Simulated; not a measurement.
**Run report: Si$_{2}$H$_{2}$F, single-point calculation**

- system: Si$_{2}$H$_{2}$F, multiplicity 2
- method: UKS r2SCAN-D4/def2-TZVPP

The geometry is a minimum found at another level. The geometry comes from this level: PBE0-D4/def2-TZVP.

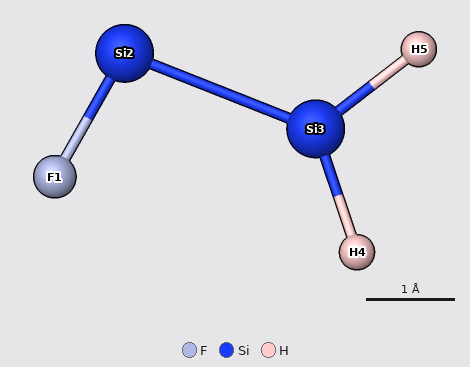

**Figure 1.** The input geometry (ball-and-stick view, seen on its broad side; atoms are numbered from 1 in the order of the input).

Input
```yaml
crystal:
  periodic: [false, false, false]
  atoms:
    - {symbol: F, position_ang: [-0.621172, -1.699151, 1.480131]}
    - {symbol: Si, position_ang: [0.311002, -0.383257, 1.666569]}
    - {symbol: Si, position_ang: [0.121578, 0.453559, -0.526077]}
    - {symbol: H, position_ang: [-0.630207, -0.081398, -1.698466]}
    - {symbol: H, position_ang: [0.818799, 1.710247, -0.922157]}
basis:
  gaussian: {orbitals: def2-TZVPP}
magnetization: {spin_polarized: true, initial_magnetization: 1}
hamiltonian: {xc: r2scan, dispersion: d4}
```

Machine: 2 threads of Arm Neoverse V2, 23 GiB of memory available, shared host.

Launch command:
```bash
dft run in.yaml --threads 2 --pin off --events-out ev --progress --plain --max-ram 4352MiB
```

Log
```
Functional definition: r2SCAN
  name "r2SCAN"
  cite "Furness, Kaplan, Ning, Perdew & Sun, J. Phys. Chem. Lett. 11, 8208 (2020) doi:10.1021/acs.jpclett.0c02405"
  cite "Furness, Kaplan, Ning, Perdew & Sun, J. Phys. Chem. Lett. 11, 9248 (2020) doi:10.1021/acs.jpclett.0c03077"
  parent r2scan
  parameter k0 = 0.174
  parameter k1 = 0.065
  parameter a1 = 4.9479
  exchange = r2scan_x(k0 = k0, k1 = k1, a1 = a1)
  correlation = r2scan_c
850 factors; their error is unknown
mean field evaluation 1: about -18500.7707 eV, gradient 2.5e1 eV
mean field evaluation 2: about -18492.5968 eV, gradient 5.7e1 eV
mean field evaluation 4: about -18502.7089 eV, gradient 2.7e0 eV
mean field evaluation 8: about -18502.7310 eV, gradient 1.3e-1 eV
mean field evaluation 16: about -18502.7311 eV, gradient 3.4e-4 eV
mean field -18502.73106669 eV, -679.9628250993 hartree, gradient 2.6e-5 eV, S^2 0.762709; 3 other end points of the search recorded, 0 dependent functions left out
reference -18502.73108059 eV, -679.9628256101 hartree; 20, 19 occupied and 123, 124 virtual orbitals, 850 factors
Total energy: -18502.75378868 eV, -679.9636601171 hartree
```

Summary

| quantity | value |
| --- | --- |
| outcome | converged |
| total energy | −18502.7538 eV |
| mean-field energy | −18502.7311 eV |
| dispersion energy | −0.0227 eV |
| ⟨S²⟩ | 0.763 |
| SCF solution under orbital rotations | stable |
| wall time | 6.5 s (CPU time 12 s) |
| peak memory | 0.27 GiB |
